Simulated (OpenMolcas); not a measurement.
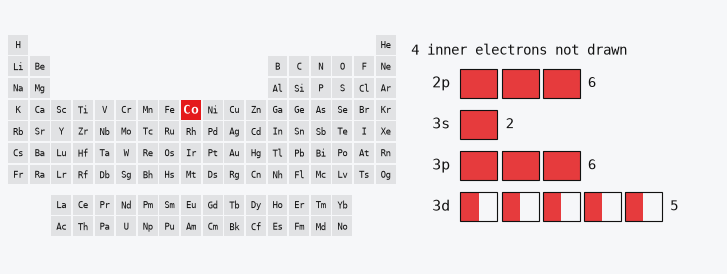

Fig. 1: Left, the place of cobalt in the periodic table; right, the outer shells of the leading configuration of the lowest level: a box for each of the 2l + 1 orbitals, shaded by the share of the shell that is filled, with the electron count at the right.

## Co⁴⁺: multiconfigurational calculation (part 1 of 2)

- system: Co⁴⁺, among 6 point charges of −1 e at 2.12 Å, octahedron (Oh), whose field is part of the energies.
- method: state-averaged CASSCF, active space 5 electrons in the shell 3d, basis ANO-RCC-VDZP, DKH2 scalar Hamiltonian, spin-orbit coupling by RASSI with atomic mean-field integrals (OpenMolcas)

Input:
```
&GATEWAY
Coord
1

Co 0.0 0.0 0.0
Basis=ANO-RCC-VDZP
Group=XYZ
NoMove
AngMom=0.0 0.0 0.0
AMFI
XField
3 Angstrom 0
2.120000 0.000000 0.000000 -1.000000
0.000000 2.120000 0.000000 -1.000000
0.000000 0.000000 2.120000 -1.000000
&SEWARD
&RASSCF
FileOrb=start.orb
Symmetry=1
Spin=6
nActEl=5 0 0
Inactive=3 6
Ras2=5 0
CIRoot=1 1 1
SDav=1
CIMx=300
Iter=120 100
PrWF=0.3
OrbListing=Nothing
MaxOrb=0
>>> COPY $Project.JobIph JOB001
&RASSCF
FileOrb=start.orb
Symmetry=1
Spin=4
nActEl=5 0 0
Inactive=3 6
Ras2=5 0
CIRoot=24 24 1
SDav=24
CIMx=300
Iter=120 100
PrWF=0.3
OrbListing=Nothing
MaxOrb=0
>>> COPY $Project.JobIph JOB002
&RASSCF
FileOrb=start.orb
Symmetry=1
Spin=2
nActEl=5 0 0
Inactive=3 6
Ras2=5 0
CIRoot=75 75 1
SDav=75
CIMx=300
Iter=120 100
PrWF=0.3
OrbListing=Nothing
MaxOrb=0
>>> COPY $Project.JobIph JOB003
&RASSI
NrOfJobIphs=3 1 24 75
1
1 2 3 4 5 6 7 8 9 10 11 12 13 14 15 16 17 18 19 20 21 22 23 24
1 2 3 4 5 6 7 8 9 10 11 12 13 14 15 16 17 18 19 20 21 22 23 24 25 26 27
28 29 30 31 32 33 34 35 36 37 38 39 40 41 42 43 44 45 46 47 48 49 50 51
52 53 54 55 56 57 58 59 60 61 62 63 64 65 66 67 68 69 70 71 72 73 74 75
IphNames
JOB001
JOB002
JOB003
EJob
SpinOrbit
DIPRint=1.0
SOCoupling=1000.0
Subsets=2
Property=9
'ANGMOM' 1 'ANGMOM' 2 'ANGMOM' 3 'MLTPL  1' 1 'MLTPL  1' 2 'MLTPL  1' 3
'AMFI' 1 'AMFI' 2 'AMFI' 3
SOProperty=3
'ANGMOM' 1 'ANGMOM' 2 'ANGMOM' 3
```

The file start.orb holds starting orbitals from an earlier step. A driver script formed the levels outside the program, from RASSI's spin-orbit matrix and the active-space energies, averaged over the components of each term or state.

Launched with:
```bash
OMP_NUM_THREADS=1 MOLCAS_MEM=1689 MOLCAS_PROJECT=a pymolcas a.inp > a.log  # once for each step of the input, in one work folder
```

The program's output (extracts):
```
--- SEWARD ---
Basis set label: CO.ANO-RCC...5S4P2D1F.

      Electronic valence basis set:
      ------------------
      Associated Effective Charge  27.000000 au
      Associated Actual Charge     27.000000 au
      Nuclear Model: Point charge

      Shell  nPrim  nBasis  Cartesian Spherical Contaminant
         s      21       5        X
         p      15       4        X
         d      10       2                 X
         f       6       1                 X
                  Relativistic Douglas-Kroll-Hess integrals:
                    - DKH order of Hamiltonian: 2
                    - DKH order of Properties : 0
                  Atomic mean-field integrals
--- RASSCF ---
Wave function specifications:
      -----------------------------

      Number of closed shell electrons          18
      Number of electrons in active shells       5
      Max number of holes in RAS1 space          0
      Max nr of electrons in RAS3 space          0
      Number of inactive orbitals                9
      Number of active orbitals                  5
      Number of secondary orbitals              20
      Spin quantum number                      2.5
      State symmetry                             1
Orbital specifications:
      -----------------------

      Symmetry species                           1   2
                                                ag  au
      Frozen orbitals                            0   0
      Inactive orbitals                          3   6
      Active orbitals                            5   0
      RAS1 orbitals                              0   0
      RAS2 orbitals                              5   0
      RAS3 orbitals                              0   0
      Secondary orbitals                         7  13
      Deleted orbitals                           0   0
      Number of basis functions                 15  19
      Number of CSFs                             1
      Number of root(s) required                 1
      Iter CI   SX   CI       RASSCF       Energy    max ROT     max BLB   max BLB  Level Ln srch  Step   QN
          iter iter root      energy       change     param      element    value   shift minimum  type update
 Nr of preliminary CI iterations:   1
      Total energies have been shifted. Add                -1000.00 au
        1   1    5    1  -393.25501055    0.00E+00  -2.20E-01*   5  11 2 -7.19E-01*  0.00   0.00    SX    NO
        2   1    5    1  -393.99574242   -7.41E-01* -2.74E-02    6  12 2  3.21E-01*  0.00   0.00    SX    NO
        3   1    4    1  -394.02078363   -2.50E-02*  2.38E-02    5  11 2 -5.39E-02*  0.00   0.00    SX    NO
        4   1    4    1  -394.02395775   -3.17E-03*  1.09E-02    6  12 2  3.88E-02*  0.00   0.00    SX    NO
        5   1    4    1  -394.02471566   -7.58E-04* -3.78E-03    6  12 2 -1.87E-02*  0.00   0.66    QN   YES
        6   1    3    1  -394.02499791   -2.82E-04* -1.08E-04    4  11 1  2.85E-04*  0.00   1.02    QN   YES
        7   1    3    1  -394.02499807   -1.59E-07* -1.88E-06    4  10 2  1.79E-05   0.00   1.01    QN   YES
        8   1    2    1  -394.02499807   -1.68E-10  -1.66E-07    6  12 2  1.91E-06   0.00   1.11    QN   YES
      Convergence after  8 iterations
        9   1    2    1  -394.02499807   -2.73E-12  -1.66E-07    3   9 1 -2.03E-08   0.00   1.11    QN   YES
      Natural orbitals and occupation numbers for root  1
      sym 1:   1.000000   1.000000   1.000000   1.000000   1.000000
::    RASSCF root number  1 Total energy:  -1394.02499807
--- RASSCF ---
Wave function specifications:
      -----------------------------

      Number of closed shell electrons          18
      Number of electrons in active shells       5
      Max number of holes in RAS1 space          0
      Max nr of electrons in RAS3 space          0
      Number of inactive orbitals                9
      Number of active orbitals                  5
      Number of secondary orbitals              20
      Spin quantum number                      1.5
      State symmetry                             1
Orbital specifications:
      -----------------------

      Symmetry species                           1   2
                                                ag  au
      Frozen orbitals                            0   0
      Inactive orbitals                          3   6
      Active orbitals                            5   0
      RAS1 orbitals                              0   0
      RAS2 orbitals                              5   0
      RAS3 orbitals                              0   0
      Secondary orbitals                         7  13
      Deleted orbitals                           0   0
      Number of basis functions                 15  19
      Number of CSFs                            24
      Number of root(s) required                24
      Iter CI   SX   CI       RASSCF       Energy    max ROT     max BLB   max BLB  Level Ln srch  Step   QN
          iter iter root      energy       change     param      element    value   shift minimum  type update
 Nr of preliminary CI iterations:   1
      Total energies have been shifted. Add                -1000.00 au
        1   1    3    0  -393.77991550    0.00E+00   1.36E-02    7  14 1 -2.53E-02*  0.00   0.00    SX    NO
        2   1    4    0  -393.78102407   -1.11E-03* -4.64E-03    6  10 2 -2.01E-02*  0.00   0.00    SX    NO
        3   1    4    0  -393.78118816   -1.64E-04*  2.63E-03    6  10 2  8.26E-03*  0.00   0.00    SX    NO
        4   1    4    0  -393.78122962   -4.15E-05*  1.33E-03    6  10 2 -4.46E-03*  0.00   0.00    SX    NO
        5   1    4    0  -393.78124063   -1.10E-05*  4.52E-04    6  10 2  2.28E-03*  0.00   0.66    QN   YES
        6   1    2    0  -393.78124458   -3.95E-06*  7.48E-07    6  10 2  2.63E-06   0.00   1.00    QN   YES
        7   1    2    0  -393.78124458   -9.78E-12   1.36E-08    6   7 2  1.03E-07   0.00   1.01    QN   YES
      Convergence after  7 iterations
        8   1    2    0  -393.78124458    2.27E-12   1.36E-08    6  10 2 -1.18E-08   0.00   1.01    QN   YES
      Natural orbitals and occupation numbers for root  1
      sym 1:   1.155223   0.838724   0.947747   1.005947   1.052360
      Natural orbitals and occupation numbers for root  2
      sym 1:   1.001858   1.002684   0.794615   1.205215   0.995628
      Natural orbitals and occupation numbers for root  3
      sym 1:   1.050760   1.156280   0.837399   0.949084   1.006477
::    RASSCF root number  1 Total energy:  -1393.83285019
::    RASSCF root number  2 Total energy:  -1393.83285019
::    RASSCF root number  3 Total energy:  -1393.83285019
::    RASSCF root number  4 Total energy:  -1393.83265843
::    RASSCF root number  5 Total energy:  -1393.83265843
::    RASSCF root number  6 Total energy:  -1393.83265843
::    RASSCF root number  7 Total energy:  -1393.83250295
::    RASSCF root number  8 Total energy:  -1393.83250295
::    RASSCF root number  9 Total energy:  -1393.83241175
::    RASSCF root number 10 Total energy:  -1393.80227339
::    RASSCF root number 11 Total energy:  -1393.80227339
::    RASSCF root number 12 Total energy:  -1393.80227339
::    RASSCF root number 13 Total energy:  -1393.78610838
::    RASSCF root number 14 Total energy:  -1393.78610838
::    RASSCF root number 15 Total energy:  -1393.78610838
::    RASSCF root number 16 Total energy:  -1393.78579387
::    RASSCF root number 17 Total energy:  -1393.78579387
::    RASSCF root number 18 Total energy:  -1393.70315924
::    RASSCF root number 19 Total energy:  -1393.70315924
::    RASSCF root number 20 Total energy:  -1393.70315924
::    RASSCF root number 21 Total energy:  -1393.70254568
::    RASSCF root number 22 Total energy:  -1393.70254568
::    RASSCF root number 23 Total energy:  -1393.70254568
::    RASSCF root number 24 Total energy:  -1393.70207863
--- RASSCF ---
Wave function specifications:
      -----------------------------

      Number of closed shell electrons          18
      Number of electrons in active shells       5
      Max number of holes in RAS1 space          0
      Max nr of electrons in RAS3 space          0
      Number of inactive orbitals                9
      Number of active orbitals                  5
      Number of secondary orbitals              20
      Spin quantum number                      0.5
      State symmetry                             1
Orbital specifications:
      -----------------------

      Symmetry species                           1   2
                                                ag  au
      Frozen orbitals                            0   0
      Inactive orbitals                          3   6
      Active orbitals                            5   0
      RAS1 orbitals                              0   0
      RAS2 orbitals                              5   0
      RAS3 orbitals                              0   0
      Secondary orbitals                         7  13
      Deleted orbitals                           0   0
      Number of basis functions                 15  19
      Number of CSFs                            75
      Number of root(s) required                75
      Iter CI   SX   CI       RASSCF       Energy    max ROT     max BLB   max BLB  Level Ln srch  Step   QN
          iter iter root      energy       change     param      element    value   shift minimum  type update
 Nr of preliminary CI iterations:   1
      Total energies have been shifted. Add                -1000.00 au
        1   1    3    0  -393.63579592    0.00E+00  -8.05E-03    7  14 1 -1.51E-02*  0.00   0.00    SX    NO
        2   1    4    0  -393.63620355   -4.08E-04* -2.73E-03    6  10 2 -1.22E-02*  0.00   0.00    SX    NO
        3   1    4    0  -393.63626301   -5.95E-05*  1.55E-03    6  10 2  4.97E-03*  0.00   0.00    SX    NO
        4   1    4    0  -393.63627799   -1.50E-05*  7.80E-04    6  10 2 -2.69E-03*  0.00   0.00    SX    NO
        5   1    4    0  -393.63628194   -3.95E-06* -2.65E-04    6  10 2  1.37E-03*  0.00   0.66    QN   YES
        6   1    2    0  -393.63628335   -1.41E-06*  3.55E-07    7  14 1 -8.98E-07   0.00   1.00    QN   YES
        7   1    2    0  -393.63628335   -1.59E-12  -1.61E-08    6  10 2 -1.05E-07   0.00   1.06    QN   YES
      Convergence after  7 iterations
        8   1    2    0  -393.63628335   -4.55E-13  -1.61E-08    6  10 2 -9.90E-09   0.00   1.06    QN   YES
      Natural orbitals and occupation numbers for root  1
      sym 1:   1.104846   1.099072   0.892539   1.016487   0.887056
      Natural orbitals and occupation numbers for root  2
      sym 1:   1.109297   0.887505   0.890640   1.099985   1.012572
      Natural orbitals and occupation numbers for root  3
      sym 1:   1.010455   1.108429   0.887371   1.103460   0.890285
::    RASSCF root number  1 Total energy:  -1393.75119276
::    RASSCF root number  2 Total energy:  -1393.75119276
::    RASSCF root number  3 Total energy:  -1393.75119276
::    RASSCF root number  4 Total energy:  -1393.75116510
::    RASSCF root number  5 Total energy:  -1393.75105270
::    RASSCF root number  6 Total energy:  -1393.75105270
::    RASSCF root number  7 Total energy:  -1393.75105270
::    RASSCF root number  8 Total energy:  -1393.75100920
::    RASSCF root number  9 Total energy:  -1393.75100920
::    RASSCF root number 10 Total energy:  -1393.75096269
::    RASSCF root number 11 Total energy:  -1393.75096269
::    RASSCF root number 12 Total energy:  -1393.75096269
::    RASSCF root number 13 Total energy:  -1393.75072413
::    RASSCF root number 14 Total energy:  -1393.71516174
::    RASSCF root number 15 Total energy:  -1393.71516174
::    RASSCF root number 16 Total energy:  -1393.71516174
::    RASSCF root number 17 Total energy:  -1393.71381170
::    RASSCF root number 18 Total energy:  -1393.71381170
::    RASSCF root number 19 Total energy:  -1393.70795394
::    RASSCF root number 20 Total energy:  -1393.70795394
::    RASSCF root number 21 Total energy:  -1393.70795394
::    RASSCF root number 22 Total energy:  -1393.70789036
::    RASSCF root number 23 Total energy:  -1393.70665148
::    RASSCF root number 24 Total energy:  -1393.70665148
::    RASSCF root number 25 Total energy:  -1393.70665148
::    RASSCF root number 26 Total energy:  -1393.68838399
::    RASSCF root number 27 Total energy:  -1393.68838399
::    RASSCF root number 28 Total energy:  -1393.68838399
::    RASSCF root number 29 Total energy:  -1393.68819957
::    RASSCF root number 30 Total energy:  -1393.68819957
```

(Continued in part 2.) Outcome of the run: converged.

Cost: the OpenMolcas run behind this took 37 s (wall time) on one thread of Arm Neoverse N1. The host was shared with other jobs.
